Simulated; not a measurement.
## Formation energy and levels of the vacancy V_C in SiC (F-43m)

Wanted: the transition levels of a vacancy in SiC (F-43m), from a cell of 54 host atoms with 1 C taken out.

Main program and level: unnamed code; place-levels on r2SCAN runs: charge-transition levels and formation energies with image-charge correction and potential alignment at the atomic sites.

The experiments to compare with:

For SiC, cubic 3C zincblende (literature value), “Insight into the structural, elastic and electronic properties of a new orthorhombic 6O-SiC polytype” (2020, pmc:7200658) quotes earlier work: band gap (indirect gap) 2.4 eV [literature value; measurement temperature and method not stated].

## Step 1: Set-up

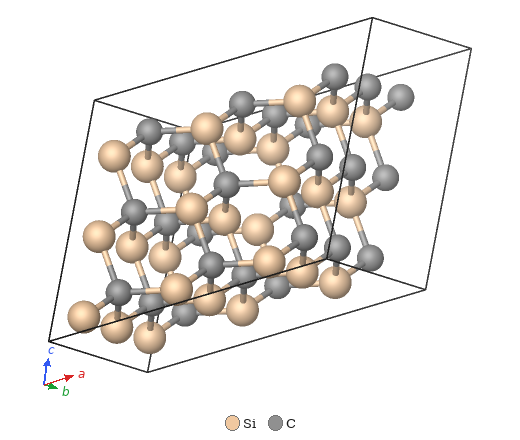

Start, viewed slightly off an axis; silicon light orange, carbon grey.

The cell holds 53 atoms: 27 Si and 26 C. Its edges and angles: a = 9.242 Å, b = 9.242 Å, c = 9.242 Å, α = 60.0°, β = 60.0°, γ = 60.0°. It derives from SiC (space group F-43m). Nearest the centre at fractional (0.417, 0.417, 0.417): Si28 at 1.89 Å, Si32 at 1.89 Å, Si44 at 1.89 Å, Si27 at 1.89 Å, C33 at 3.08 Å, C45 at 3.08 Å, C29 at 3.08 Å, C16 at 3.08 Å.

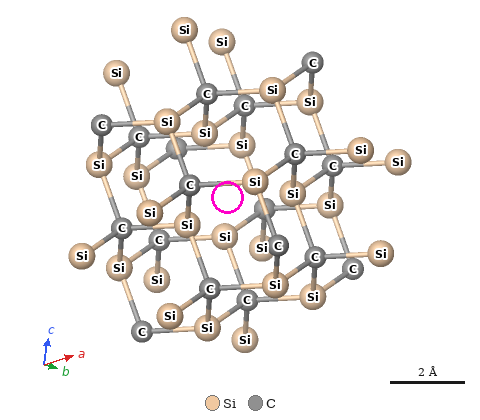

The atoms within 5 Å of the centre. A ring marks the centre wherever it is empty.

Known beforehand: the electronic dielectric constant, 7.01, and the static one, 10.34, computed on the host (DFPT, PBEsol, on the LDA cell), and a cell off the functional's own equilibrium shifts the ionic part.

The cell's shortest repeat is 9.2 Å.

## Step 2: The runs of each charge state

A transition level is the Fermi level at which two charge states cost the same, so each charge needs its own total energy, at its own relaxed structure.

Each atom starts 0.05 Å or so off its site in a random direction: a symmetric start keeps its symmetry, and would miss off-centre moves and Jahn–Teller distortions. Forces are taken on a 2×2×2 shifted mesh. The cell holds 2 electrons more than the neutral one, with a uniform background that keeps it neutral on the whole.

The sampling was tested on the host first: at the k-points planned (1x1x1 shifted 0.25 0.25 0.25) its energy lies 0.119 eV an atom from the dense-mesh value, so the final energies take a denser sampling.

One state's input; the others differ in charge, spin, start and seed, and in occupations where the table says so.

Input file qm2.relax/input.yaml:

```yaml
crystal:
  lattice:
    - [0.0, 6.53484224, 6.53484224]
    - [6.53484224, 0.0, 6.53484224]
    - [6.53484224, 6.53484224, 0.0]
  atoms:
    - { symbol: Si, position: [0.0, 0.0, 0.0] }
    - { symbol: C, position: [0.08333333, 0.08333333, 0.08333333] }
[... 7 atom lines left out ...]
    - { symbol: C, position: [0.08333333, 0.41666667, 0.41666667] }
[... 1 atom line left out ...]
    - { symbol: C, position: [0.08333333, 0.41666667, 0.75] }
[... 2 atom lines left out ...]
    - { symbol: Si, position: [0.0, 0.66666667, 0.33333333] }
    - { symbol: C, position: [0.08333333, 0.75, 0.41666667] }
[... 5 atom lines left out ...]
    - { symbol: C, position: [0.41666667, 0.08333333, 0.41666667] }
[... 1 atom line left out ...]
    - { symbol: C, position: [0.41666667, 0.08333333, 0.75] }
[... 1 atom line left out ...]
    - { symbol: C, position: [0.41666667, 0.41666667, 0.08333333] }
    - { symbol: Si, position: [0.33333333, 0.33333333, 0.33333333] }
    - { symbol: Si, position: [0.33333333, 0.33333333, 0.66666667] }
    - { symbol: C, position: [0.41666667, 0.41666667, 0.75] }
[... 1 atom line left out ...]
    - { symbol: C, position: [0.41666667, 0.75, 0.08333333] }
    - { symbol: Si, position: [0.33333333, 0.66666667, 0.33333333] }
    - { symbol: C, position: [0.41666667, 0.75, 0.41666667] }
    - { symbol: Si, position: [0.33333333, 0.66666667, 0.66666667] }
[... 4 atom lines left out ...]
    - { symbol: C, position: [0.75, 0.08333333, 0.41666667] }
[... 3 atom lines left out ...]
    - { symbol: C, position: [0.75, 0.41666667, 0.08333333] }
    - { symbol: Si, position: [0.66666667, 0.33333333, 0.33333333] }
    - { symbol: C, position: [0.75, 0.41666667, 0.41666667] }
    - { symbol: Si, position: [0.66666667, 0.33333333, 0.66666667] }
[... 3 atom lines left out ...]
    - { symbol: Si, position: [0.66666667, 0.66666667, 0.33333333] }
[... 2 atom lines left out ...]
    - { symbol: C, position: [0.75, 0.75, 0.75] }
  host:
    repeats: [3, 3, 3]
    atoms:
      - { symbol: Si, position: [0.0, 0.0, 0.0] }
      - { symbol: C, position: [0.25, 0.25, 0.25] }
total_charge: -2
basis:
  ecutwfc: 500
  xc_grid: 2
hamiltonian:
  xc: r2scan
kpoints:
  mp_grid: { grid: [2, 2, 2], shift: [0.5, 0.5, 0.5] }
scf:
  occupations: { method: fixed }
  max_iter: 100
output:
  forces: true
  charged_corrections:
    epsilon: 7.01
    static_epsilon: 10.34
    defect_position: [0.416667, 0.416667, 0.416667]
relax:
  f_tol: 0.02
  max_steps: 80
  random_displacement: { amplitude: 0.05, seed: 210 }
checkpoint:
  write: "../qm2.relax.run"
  compress: false
  write_wavefunctions: true
  write_every: 100000
```

Run with:

```console
> dft run input.yaml --threads 4 --pin off --max-ram 7536MiB --backend cpu --events-out ev --progress --plain --runs-dir out
```

The run of this state that the levels use, under r2SCAN:

Input file qm2.point/input.yaml:

```yaml
crystal:
  checkpoint: "../qm2.relax.run"
  host: checkpoint
total_charge: -2
basis:
  ecutwfc: 500
  xc_grid: 2
hamiltonian:
  xc: r2scan
kpoints:
  mp_grid: { grid: [2, 2, 2], shift: [0.5, 0.5, 0.5] }
scf:
  occupations: { method: fixed }
  max_iter: 100
output:
  forces: true
  eigenvalues: true
  charged_corrections:
    epsilon: 7.01
    static_epsilon: 10.34
    defect_position: [0.416667, 0.416667, 0.416667]
  eigenstates: { localisation: true }
  populations: true
checkpoint:
  read: "../qm2.relax.run"
  write: "../qm2.point.run"
  compress: false
  write_wavefunctions: false
  write_every: 100000
```

Relaxations under r2SCAN at a 2×2×2 shifted mesh; times on 4 threads of Arm Neoverse V1, shared host:

```tsv
charge	moment (μB)	occupations	outcome	steps	largest displacement against the far atoms (Å)	time
−2	0	fixed	converged	13	0.64	4.3 min
−2	2	fixed	converged	13	0.23	11 min
−1	1	fixed	timeout	14	-	14 min
0	0	fixed	converged	14	0.19	4.3 min
0	2	fixed	converged	7	0.07	7.4 min
+1	1	fixed	converged	7	0.08	6.8 min
+2	0	fixed	converged	5	0.13	1.9 min
+2	2	fixed	converged	7	0.07	7.7 min
```

Single points under r2SCAN at a 2×2×2 shifted mesh; times on 4 threads of Arm Neoverse V1, shared host:

```tsv
charge	moment (μB)	occupations	outcome	time
−2	0	fixed	converged	21 s
−2	2	fixed	converged	61 s
0	0	fixed	converged	25 s
0	2	fixed	converged	58 s
+1	1	fixed	converged	52 s
+2	0	fixed	converged	24 s
+2	2	fixed	converged	49 s
```

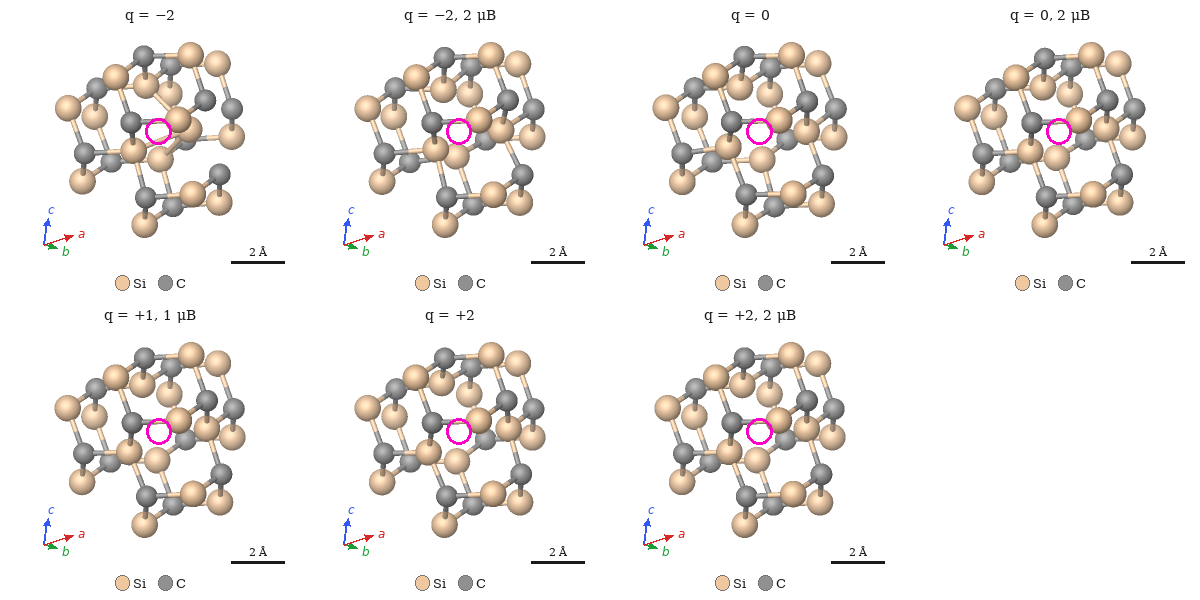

The structures near the centre after relaxation with r2SCAN, by charge. A ring marks the centre wherever it is empty.

Distances (Å) from the ideal centre to the nearest atoms after relaxation with r2SCAN:

```tsv
charge	moment (μB)	1.	2.	3.	4.	5.	6.
−2	0	Si 1.25	Si 1.84	Si 1.84	Si 1.84	C 3.02	C 3.02
−2	2	Si 1.68	Si 1.73	Si 1.75	Si 1.75	C 3.04	C 3.04
0	0	Si 1.85	Si 1.85	Si 1.85	Si 1.87	C 2.99	C 2.99
0	2	Si 1.85	Si 1.85	Si 1.90	Si 1.90	C 3.04	C 3.04
+1	1	Si 1.95	Si 1.95	Si 1.95	Si 1.96	C 3.07	C 3.07
+2	0	Si 2.01	Si 2.02	Si 2.02	Si 2.02	C 3.07	C 3.07
+2	2	Si 1.93	Si 1.94	Si 1.94	Si 1.96	C 3.07	C 3.07
```

## Step 3: place-levels, r2SCAN

A charged cell interacts with its images and the background, and its potential has another zero than the host's. place-levels removes the first by a point-charge model, screened by the static dielectric constant since the ions have relaxed around the charge, and the second by comparing potentials at atoms far from the defect.

The host is a run of the defect-free crystal in the same cutoffs, grids and k-points, so that basis and sampling errors cancel in part in the differences. The host is run in a cell of 2 atoms on a matching mesh. Its band edges are searched through the zone by a band path, so the gap is smaller than, or equal to, that on the mesh. Chemical potentials are energies per atom of C (diamond), run with the same functional and cutoff. Carbon is taken as diamond, which semilocal functionals can put about 0.1 eV an atom over graphite.

Input file levels.point.yaml:

```yaml
host:
  run: host.point.run
states: [qm2.point.run, qm2_M2.point.run, q0.point.run, q0_M2.point.run, qp1_M1.point.run, qp2.point.run, qp2_M2.point.run]
geometry_from:
  qm2.point.run: qm2.relax.run
  qm2_M2.point.run: qm2_M2.relax.run
  q0.point.run: q0.relax.run
  q0_M2.point.run: q0_M2.relax.run
  qp1_M1.point.run: qp1_M1.relax.run
  qp2.point.run: qp2.relax.run
  qp2_M2.point.run: qp2_M2.relax.run
  host.point.run: host.relax.run
chemical_potentials:
  C:
    energy: -251.555749
    dataset: <sha256 of the dataset>
epsilon: 7.01
static_epsilon: 10.34
vertical:
  - { from: qm2.point.run, to: qm2.point_neutral.run }
  - { from: qm2_M2.point.run, to: qm2_M2.point_neutral.run }
  - { from: qp1_M1.point.run, to: qp1_M1.point_neutral.run }
  - { from: qp2.point.run, to: qp2.point_neutral.run }
  - { from: qp2_M2.point.run, to: qp2_M2.point_neutral.run }
```

Run with:

```console
> dft place-levels levels.point.yaml -- --threads 4 --pin off --max-ram 7536MiB
```

Numbers of over 12 decimals in the logs are rounded to 6 here.

Output:

```text
[... repeated set-up lines and file paths are left out, and long positions are rounded to six places ...]
(+2/+1) 1.170 eV above the valence edge, 0.542 eV under the conduction edge
(+1/0) 1.689 eV above the valence edge, 0.024 eV under the conduction edge
(0/-2) 2.161 eV above the valence edge (+2.486 eV without the band-filling correction), in the conduction band
formation energy of charge +2: +2.265 eV with the Fermi level at the valence edge
formation energy of charge +1: +3.435 eV with the Fermi level at the valence edge
formation energy of charge 0: +5.124 eV with the Fermi level at the valence edge
formation energy of charge -2: +9.446 eV with the Fermi level at the valence edge
vertical -2 to 0: no energy, since no alignment is typed
  the change from vertical[0].from (qm2.point.run) to vertical[0].to (qm2.point_neutral.run): by its potential at epsilon 7.01 it stands at 0.470 0.395 0.396, with an rms radius of about 2.2 Å (1.1 1.3 1.3 Å across the planes of the cell's vectors); [...]
vertical -2 to 0: no energy, since no alignment is typed
  the change from vertical[1].from (qm2_M2.point.run) to vertical[1].to (qm2_M2.point_neutral.run): by its potential at epsilon 7.01 it stands at 0.409 0.407 0.407, with an rms radius of about 2.1 Å (1.3 1.2 1.2 Å across the planes of the cell's vectors); [...]
vertical +1 to 0: no energy, since no alignment is typed
  the change from vertical[2].from (qp1_M1.point.run) to vertical[2].to (qp1_M1.point_neutral.run): by its potential at epsilon 7.01 it stands at 0.400 0.400 0.400, with an rms radius of about 2.3 Å (1.3 1.3 1.3 Å across the planes of the cell's vectors); [...]
vertical +2 to 0: no energy, since no alignment is typed
  the change from vertical[3].from (qp2.point.run) to vertical[3].to (qp2.point_neutral.run): by its potential at epsilon 7.01 it stands at 0.394 0.393 0.393, with an rms radius of about 2.5 Å (1.4 1.4 1.4 Å across the planes of the cell's vectors); [...]
vertical +2 to 0: no energy, since no alignment is typed
  the change from vertical[4].from (qp2_M2.point.run) to vertical[4].to (qp2_M2.point_neutral.run): by its potential at epsilon 7.01 it stands at 0.402 0.403 0.404, with an rms radius of about 3.6 Å (2.0 2.1 2.1 Å across the planes of the cell's vectors); [...]
  edges by r2scan, gap 1.712 eV; the host is sampled to repeats of 18.48 Å
  the defect's cells are sampled to repeats of 18.48 Å, like sampling
  charge +2: -23830.9468 eV with its correction of +0.434 eV, at epsilon 10.34, aligned at sites: -0.2717 eV, mean over 19 atomic sites at or beyond 4.62 Å from the defect at [0.4167, 0.4167, 0.4167], with +0.000000 for the charge's moments and without [...]
  charge +1: -23820.4020 eV with its correction of +0.021 eV, at epsilon 10.34, aligned at sites: -0.2232 eV, mean over 19 atomic sites at or beyond 4.62 Å from the defect at [0.4167, 0.4167, 0.4167], with +0.000000 for the charge's moments and without [...]
  charge 0: +0.000 eV for its dipole among its images, +0.000 omitted
  charge -2: -23785.6166 eV with its correction of +1.189 eV, at epsilon 10.34, aligned at sites: -0.1062 eV, mean over 19 atomic sites at or beyond 4.62 Å from the defect at [0.4167, 0.4167, 0.4167], with +0.000000 for the charge's moments and without [...]
  charge +2: states[6] (qp2_M2.point.run) stands 1.906 eV higher, with a moment of 2.00 μB against 0.00
  charge 0: states[3] (q0_M2.point.run) stands 0.128 eV higher, with a moment of 2.00 μB against 0.00
  charge -2: states[1] (qm2_M2.point.run) stands 0.181 eV higher, with a moment of 2.00 μB against 0.00
  of states[5] (qp2.point.run): it parts from the run at its places by a charge that spreads by about 1.4 Å along one vector (1.3 Å or more is wide), by its potential at epsilon 7.01, taken for that of held ions (one typed too small widens it), where the cell [...]
  of states[4] (qp1_M1.point.run): it parts from the run at its places by a charge that spreads by about 1.3 Å along one vector (1.3 Å or more is wide), by its potential at epsilon 7.01, taken for that of held ions (one typed too small widens it), where the [...]
  of states[0] (qm2.point.run): it parts from the run that its charge is read beside by 2 carriers, of which the mean alone is read, by its potential at epsilon 7.01, taken for that of held ions (one typed too small widens it): that is narrow, but one of them [...]
  of states[6] (qp2_M2.point.run): it parts from the run at its places by a charge that spreads by about 2.1 Å along one vector (1.3 Å or more is wide), by its potential at epsilon 7.01, taken for that of held ions (one typed too small widens it), where the [...]
  of states[3] (q0_M2.point.run): band_overlap_at_count; stability_check_not_made; of the run under geometry_from: band_overlap_at_count
  of states[1] (qm2_M2.point.run): it parts from the run that its charge is read beside by 2 carriers, of which the mean alone is read, by its potential at epsilon 7.01, taken for that of held ions (one typed too small widens it): that is narrow, but one of [...]
  of vertical[0].from (qm2.point.run): it parts from the run that its charge is read beside by 2 carriers, of which the mean alone is read, by its potential at epsilon 7.01, taken for that of held ions (one typed too small widens it): that is narrow, but one [...]
  of vertical[1].from (qm2_M2.point.run): stability_check_not_made; [...]
  of vertical[2].from (qp1_M1.point.run): band_overlap_at_count; stability_check_not_made; of the run under geometry_from: band_overlap_at_count; [...]
  of vertical[2].to (qp1_M1.point_neutral.run): band_overlap_at_count
  of vertical[3].from (qp2.point.run): it parts from the run at its places by a charge that spreads by about 1.4 Å along one vector (1.3 Å or more is wide), by its potential at epsilon 7.01, taken for that of held ions (one typed too small widens it), where [...]
  of vertical[3].to (qp2.point_neutral.run): band_overlap_at_count
  of vertical[4].from (qp2_M2.point.run): its moments are held at its close (magnetization.spin_locking), by a field of 1.092 eV a Bohr magneton, and its energy and levels are of the state that this holds: a run that lets them go can end lower; [...]
  of vertical[4].to (qp2_M2.point_neutral.run): band_overlap_at_count
```

The job ended after 0.73 s (4 threads of Arm Neoverse V1, shared host).

Under r2SCAN the gap is 1.71 eV, (+2/+1) 1.17, (+1/0) 1.69, (0/−2) 2.16 (outside the gap) (with band filling) eV.

Levels between the charges placed, in eV above the valence top:

```tsv
	gap (eV)	(+2/+1)	(+1/0)	(0/−2)
r2SCAN	1.71	1.17	1.69	2.16
```

Corrections by state:

```tsv
charge	moment (μB)	image terms and alignment (eV)	band filling (eV)	ε used	over the lowest of its charge, as the program ranks them, band filling apart (eV)
+2	0.0	0.434	-	10.34	0.000
+1	1.0	0.021	-	10.34	0.000
0	0.0	0.000	-	-	0.000
−2	0.0	1.189	-0.650	10.34	0.000
+2	2.0	0.296	-	10.34	1.906
0	2.0	0.000	-	-	0.128
−2	2.0	1.160	-	10.34	0.181
```

The charged structures listed were also run neutral, and place-levels reads from each pair, by the potential or the spins, how wide the charge is by which they differ; that can be the carrier of either run.

```tsv
charge	rms radius (Å)	spread where it is widest against the cell (Å)	wide from (Å)	reading
+2	2.5	1.43	1.31	wide
+1	2.3	1.32	1.31	wide
−2	2.2	1.30	1.31	narrow
```

The neutral runs of these pairs need not share the spin of the lowest neutral state, and very wide values only mean spread over the cell.

From the program's caveats on the states, each cut to its opening words:

- charge +2: it parts from the run at its places by a charge that spreads by about 1.4 Å along one vector (1.3 Å or more is wide), by its potential at epsilon 7.01, taken [...]
- charge +2: its alignment with the host at atomic sites is doubtful: the mean over the far sites moves by -0.2761 eV from their farther parts to their nearer, more than [...]
- charge +1 (1 μB): it parts from the run at its places by a charge that spreads by about 1.3 Å along one vector (1.3 Å or more is wide), by its potential at epsilon 7.01, taken [...]
- charge +1 (1 μB): its alignment with the host at atomic sites is doubtful: the mean over the far sites moves by -0.1450 eV from their farther parts to their nearer, more than [...]
- charge +1 (1 μB), +2 (2 μB), 0 (2 μB): filled levels lie above empty ones at the fixed electron count
- charge +1 (1 μB), +2 (2 μB), 0 (2 μB), −2 (2 μB): flagged: stability check not made
- charge −2, −2 (2 μB): it parts from the run that its charge is read beside by 2 carriers, of which the mean alone is read, by its potential at epsilon 7.01, taken for that of held [...]
- charge −2: a band-filling correction moves a carrier to the host's band edge, which changes its energy by -0.650 eV
- charge −2: its alignment with the host at atomic sites is doubtful: the mean over the far sites moves by +0.1237 eV from their farther parts to their nearer, more than [...]
- charge +2 (2 μB): it parts from the run at its places by a charge that spreads by about 2.1 Å along one vector (1.3 Å or more is wide), by its potential at epsilon 7.01, taken [...]
- charge +2 (2 μB): its alignment with the host at atomic sites is doubtful: the mean over the far sites moves by -0.0648 eV from their farther parts to their nearer, more than [...]
- charge +2 (2 μB): its moments are held at its close (magnetization.spin_locking), by a field of 1.092 eV a Bohr magneton, and its energy and levels are of the state that this [...]
- charge −2 (2 μB): its alignment with the host at atomic sites is doubtful: the mean over the far sites moves by +0.1372 eV from their farther parts to their nearer, more than [...]

The host's formation energy from the elements is -0.356 eV per atom; it sets how far the chemical potentials can move.

Limit set by the element alone; other compounds of these elements are not counted. Chemical potentials from the elements' reference states: C 0.00 eV, Si -0.71 eV. Formation energies (C-rich), with the Fermi level at the valence top and at the conduction bottom (gap 1.71 eV):

```tsv
charge	at valence top (eV)	at conduction bottom (eV)	correction included (eV)
+2	2.27	5.69	0.43
+1	3.44	5.15	0.02
0	5.12	5.12	0.00
−2	9.45	6.02	0.54
```

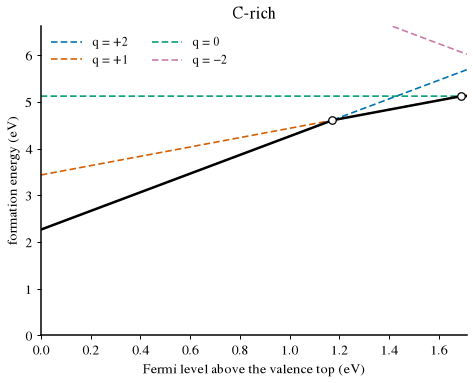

Formation energy against Fermi level; the thick line follows the lowest charge state and circles mark the transition levels.

(Part 1 of 2 ends here.)

[Logs are printed without paths, hosts, clocks, repeated set-up lines and the standing remarks that a program may print on its own settings, such as how far it seeks lower states.]

[Hosts, paths, dates, database ids (printed as entryN), source tags and the programs' standing remarks are cut or masked in the printed files.]

[Where a table of states has a column of steps, it counts the stored structures, which are thinned; the runs took as many ionic steps or more.]

[A defect's name tells the site on which it was built; relaxed atoms can leave that site.]

[For some hosts the program warned that the k-mesh of the response run may be too coarse for force constants and the static dielectric constant; such warnings are not shown here.]
